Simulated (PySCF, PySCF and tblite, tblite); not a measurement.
# C₇H₅FO₂: conformers and averaged spectra, part 2 of 2

PySCF and tblite. Atoms count from 0.

## 10. Couplings, conformer 2: B3LYP/pcJ-1+pcSseg-1

The job: settings as JSON, then the geometry in Å.

```
{"job": {"xc": "B3LYP", "basis": {"default": "pcSseg-1", "H": "pcJ-1", "F": "pcJ-1"}, "nuclei": ["H", "F", "P", "Si", "B"], "kind": "j"}, "charge": 0, "multiplicity": 1}
O      2.570338    -0.931372     1.116280
C      2.064012    -0.231963     0.276097
O      2.784788     0.490952    -0.590862
C      0.596900    -0.074751     0.087350
C      0.056434     0.751167    -0.903768
C     -1.326743     0.857944    -1.028967
C     -2.170815     0.147787    -0.177542
C     -1.611362    -0.670267     0.799501
F     -2.416589    -1.351558     1.610167
C     -0.238951    -0.792392     0.947444
H      3.714938     0.314363    -0.384170
H      0.722867     1.302305    -1.567652
H     -1.757376     1.501134    -1.799456
H     -3.257477     0.215713    -0.256559
H      0.190430    -1.434279     1.718119
```

The program printed:

```text
coarse grid: 13960 points
cycle   1  E = -519.7300920464  dE =  1.915e+00  |g| = 1.076e+00  |ddm| = 3.861e+00
cycle   2  E = -519.2589298228  dE =  4.712e-01  |g| = 1.923e+00  |ddm| = 3.019e+00
cycle   3  E = -519.9097986214  dE = -6.509e-01  |g| = 3.813e-01  |ddm| = 2.301e+00
cycle   4  E = -519.9358189531  dE = -2.602e-02  |g| = 1.042e-01  |ddm| = 3.662e-01
cycle   5  E = -519.9374455732  dE = -1.627e-03  |g| = 3.555e-02  |ddm| = 9.244e-02
cycle   6  E = -519.9377388875  dE = -2.933e-04  |g| = 1.047e-02  |ddm| = 4.005e-02
cycle   7  E = -519.9377644054  dE = -2.552e-05  |g| = 3.837e-03  |ddm| = 1.241e-02
cycle   8  E = -519.9377680138  dE = -3.608e-06  |g| = 7.794e-04  |ddm| = 3.660e-03
final grid: 139336 points
cycle   9  E = -520.0373705391  dE = -6.777e-05  |g| = 6.760e-03  |ddm| = 2.868e-02
cycle  10  E = -520.0373537929  dE =  1.675e-05  |g| = 1.155e-02  |ddm| = 1.603e-02
cycle  11  E = -520.0373795185  dE = -2.573e-05  |g| = 1.939e-03  |ddm| = 1.163e-02
cycle  12  E = -520.0373802120  dE = -6.935e-07  |g| = 5.202e-04  |ddm| = 1.894e-03
cycle  13  E = -520.0373802529  dE = -4.082e-08  |g| = 1.778e-04  |ddm| = 5.427e-04
cycle  14  E = -520.0373802585  dE = -5.620e-09  |g| = 2.682e-05  |ddm| = 1.669e-04
cycle  15  E = -520.0373802586  dE = -1.198e-10  |g| = 1.190e-05  |ddm| = 3.376e-05
converged SCF energy = -520.0373802586

Indirect spin-spin couplings (Hz)
  i      j    bonds     total        FC       PSO       DSO        SD
  8 F   10 H    6      0.333     0.380     0.897    -0.985     0.041
  8 F   11 H    5     -0.415     0.437     0.687    -1.361    -0.178
  8 F   12 H    4      4.795     4.990     1.305    -1.363    -0.138
  8 F   13 H    3      8.239    11.922    -2.752    -0.056    -0.874
  8 F   14 H    3      9.559    13.146    -2.786     0.022    -0.824
 10 H   11 H    5     -0.249     0.003     1.698    -1.950         -
 10 H   12 H    6     -0.188     0.012     1.065    -1.265         -
 10 H   13 H    7     -0.154     0.057     0.989    -1.200         -
 11 H   12 H    3      8.714     8.890     0.068    -0.243         -
 11 H   13 H    4      0.557     0.849     1.404    -1.696         -
 11 H   14 H    4      1.085     1.404     1.477    -1.796         -
 12 H   13 H    3      9.225     9.438     0.139    -0.353         -
 12 H   14 H    5      0.170     0.479     1.452    -1.760         -
 13 H   14 H    4      2.541     2.840     1.574    -1.872         -
```

It took 65 s on 1 thread of Arm Neoverse N1, shared host; peak memory 1 GiB.

This run: HOMO -7.34 eV, LUMO -1.88 eV; dipole 2.72 D.

## 11. Averages: properties at PBE0/pcSseg-1 in chloroform

The job: settings as JSON, then the geometry in Å.

```
{"job": {"study": "conf", "smiles": "O=C(O)c1cccc(F)c1", "search": {"seed": 607, "n_embed": 90, "ff_keep": 18, "window": 3.0, "nmax": 8, "temps": [200, 250, 298.15, 350, 400], "t_ref": 298.15, "order": 0.002, "geom": true}, "level": {"nmr": {"xc": "PBE0", "basis": "pcSseg-1", "solvent": "chloroform"}, "sp": {"xc": "PBE0", "basis": "def2-SVPD", "solvent": "chloroform"}, "j": {"xc": "B3LYP", "basis": {"default": "pcSseg-1", "H": "pcJ-1", "F": "pcJ-1"}, "nuclei": ["H", "F", "P", "Si", "B"], "top": 4}}, "kind": "conf"}, "charge": 0, "multiplicity": 1}
O      2.662343     1.251551     0.397232
C      2.079498     0.222938     0.165100
O      2.718160    -0.937286    -0.035333
C      0.600395     0.098069     0.067394
C     -0.169250     1.246042     0.279013
C     -1.555880     1.173222     0.191339
C     -2.180623    -0.036736    -0.107462
C     -1.397345    -1.167149    -0.314140
F     -1.993428    -2.322464    -0.600246
C     -0.012910    -1.122775    -0.230855
H      3.663612    -0.744473     0.051220
H      0.342959     2.181483     0.509754
H     -2.162677     2.066227     0.355658
H     -3.266281    -0.120959    -0.184295
H      0.575542    -2.025156    -0.397560
```

The program printed:

```text
conformer  sym    E(xTB)   E(DFT)   G(298.15 K)  weight  dipole/D
    1     Cs      0.000    0.000    0.000   0.5026    0.926
    2     Cs      0.168    0.008    0.006   0.4974    3.494

mean shielding (ppm) by class
class atoms           200 K      250 K   298.15 K      350 K      400 K
  0 O  0            -58.202      -58.2    -58.199    -58.199    -58.198
  1 C  1             14.785     14.785     14.785     14.785     14.785
  2 O  2            132.093    132.093    132.093    132.092    132.092
  3 C  3             50.269     50.269     50.268     50.268     50.268
  4 C  4             52.244     52.245     52.246     52.247     52.248
  5 C  5              48.11      48.11      48.11      48.11     48.109
  6 C  6             56.955     56.955     56.955     56.955     56.955
  7 C  7             14.454     14.453     14.453     14.453     14.453
  8 F  8            292.476    292.476    292.476    292.476    292.476
  9 C  9             61.387     61.385     61.385     61.384     61.383
 10 H  10            24.565     24.565     24.565     24.565     24.565
 11 H  11            23.036     23.036     23.036     23.036     23.036
 12 H  12            23.439     23.439     23.439     23.439     23.439
 13 H  13            23.632     23.632     23.632     23.632     23.632
 14 H  14            23.186     23.186     23.186     23.186     23.186
```

The search (ETKDG and KDG, MMFF94s, GFN2-xTB) embedded 90 structures, kept 2 distinct ones after the force field and 2 after xTB; 2 were carried on (window 3.0 kcal/mol at the search's own energies). Energies: PBE0/def2-SVPD in chloroform with D3(BJ).

Conformer by conformer (298 K):

| no. | group | mirror pair | ΔE xTB | ΔE DFT | ΔG | weight (%) | μ (D) | O0–C1–O2–H10 (°) | O2–C1–C3–C4 (°) | A, B, C (GHz) |
| --- | --- | --- | --- | --- | --- | --- | --- | --- | --- | --- |
| 1 | Cs | no | 0.00 | 0.00 | 0.00 | 50.3 | 0.93 | 0 | 179 | 2.65, 0.94, 0.69 |
| 2 | Cs | no | 0.17 | 0.01 | 0.01 | 49.7 | 3.49 | 0 | 0 | 2.69, 0.93, 0.69 |

Energies in kcal/mol. ΔG holds xTB vibrations and rotation, symmetry numbers and mirror pairs.

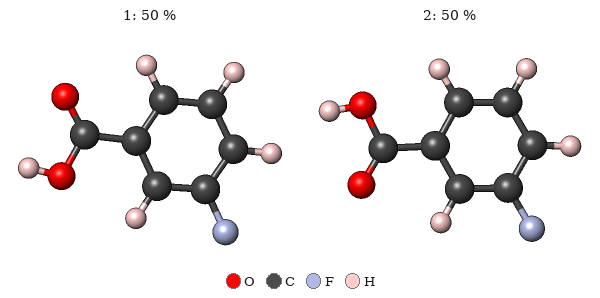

The conformers with their weights.

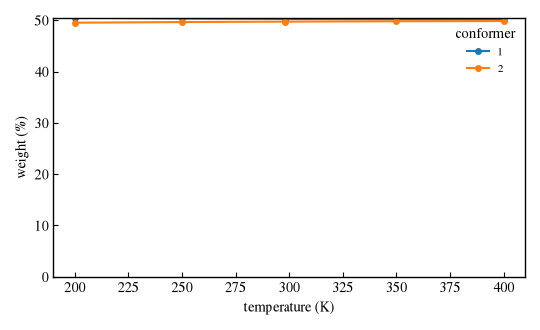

Weights against temperature.

How the weights hang on the way they are made:

| scheme | 1 | 2 | mean μ (D) |
| --- | --- | --- | --- |
| DFT free energy | 50 | 50 | 2.20 |
| DFT energy, symmetry counted | 50 | 50 | 2.20 |
| DFT energy alone | 50 | 50 | 2.20 |
| xTB energy, symmetry counted | 57 | 43 | 2.03 |
| xTB free energy | 57 | 43 | 2.03 |
| lowest conformer only | 100 | 0 | 0.93 |
| equal weights | 50 | 50 | 2.21 |

Shifts against references run at the same level (17O H2O 341.0, 1H TMS 31.25, 13C TMS 185.2, 19F CFCl3 179.6 ppm of shielding), by class of atoms, at 298 K:

| atoms | environment | no. 1 | no. 2 | average | measured |
| --- | --- | --- | --- | --- | --- |
| C7 | aromatic carbon bearing fluorine | 170.6 | 170.8 | 170.7 | – |
| C1 | carboxylic acid carbon | 170.4 | 170.4 | 170.4 | – |
| C5 | aromatic CH | 137.0 | 137.1 | 137.1 | – |
| C3 | substituted aromatic carbon | 134.8 | 135.0 | 134.9 | – |
| C4 | aromatic CH | 133.5 | 132.3 | 132.9 | – |
| C6 | aromatic CH | 128.2 | 128.2 | 128.2 | – |
| C9 | aromatic CH | 123.3 | 124.3 | 123.8 | – |
| H11 | hydrogen on an aromatic CH | 8.27 | 8.15 | 8.21 | – |
| H14 | hydrogen on an aromatic CH | 8.01 | 8.11 | 8.06 | – |
| H12 | hydrogen on an aromatic CH | 7.82 | 7.79 | 7.81 | – |
| H13 | hydrogen on an aromatic CH | 7.62 | 7.61 | 7.61 | – |
| H10 | hydrogen on an acid hydroxyl oxygen | 6.66 | 6.70 | 6.68 | – |
| O0 | carbonyl oxygen | 399.7 | 398.7 | 399.2 | – |
| O2 | acid hydroxyl oxygen | 208.8 | 209.0 | 208.9 | – |
| F8 | aryl fluorine | -112.9 | -112.8 | -112.9 | -112.5 |

Measured: G. Saielli, R. Bini, A. Bagno, Computational 19F NMR. 2. Organic compounds, RSC Adv. 2014, ESI (exp. from Berger-Braun-Kalinowski 1994 and Everett 1995).

Couplings (Hz, B3LYP/pcJ-1+pcSseg-1; one pair named for each class, the eight largest averages at most for each number of bonds), from conformers that hold 100 % of the weight:

| pair | bonds | no. 1 | no. 2 | average |
| --- | --- | --- | --- | --- |
| F8–H14 | 3 | 9.2 | 9.6 | 9.4 |
| H12–H13 | 3 | 9.2 | 9.2 | 9.2 |
| H11–H12 | 3 | 8.8 | 8.7 | 8.8 |
| F8–H13 | 3 | 8.5 | 8.2 | 8.3 |
| F8–H12 | 4 | 4.9 | 4.8 | 4.8 |
| H13–H14 | 4 | 2.4 | 2.5 | 2.5 |
| H11–H14 | 4 | 1.1 | 1.1 | 1.1 |
| H11–H13 | 4 | 0.7 | 0.6 | 0.6 |

Effective distances for nuclear Overhauser effects, ⟨r⁻⁶⟩^(−1/6) as a mean over all pairs of two classes, so longer than the nearest pair where a class holds remote atoms (Å): H11···H12 2.51; H12···H13 2.51; H10···H11 3.67; H10···H14 3.68.

## 12. Outcome

The summary covers parts 1 to 2.

| quantity | value |
| --- | --- |
| conformers | 2; the first in weight is no. 1 (Cs), 50 % at 298 K |
| root-mean-square dipole | 2.55 D |
| averaged 13C shifts (PBE0/pcSseg-1 in chloroform) | 170.7, 170.4, 137.1, 134.9, 132.9, 128.2, 123.8 ppm |
| averaged 1H shifts (PBE0/pcSseg-1 in chloroform) | 8.21, 8.06, 7.81, 7.61, 6.68 ppm |
| averaged 19F shifts (PBE0/pcSseg-1 in chloroform) | -112.9 ppm |

**Reading.** At 298 K conformer 1 holds 50 % of the ensemble (50 % at 200 K, 50 % at 400 K). Among conformers over 5 %, C4 differs by 1.2 ppm, while the average moves by 0.0 ppm from 200 to 400 K. Against 1 measured 19F shift the average misses by 0.4 ppm, the leading conformer alone by 0.4 ppm. Vibration is missing from the shifts, so part of that gap is not the functional's. Protons on O, N, S or Se exchange and bind to solvent, so their values hold for the lone molecule only.
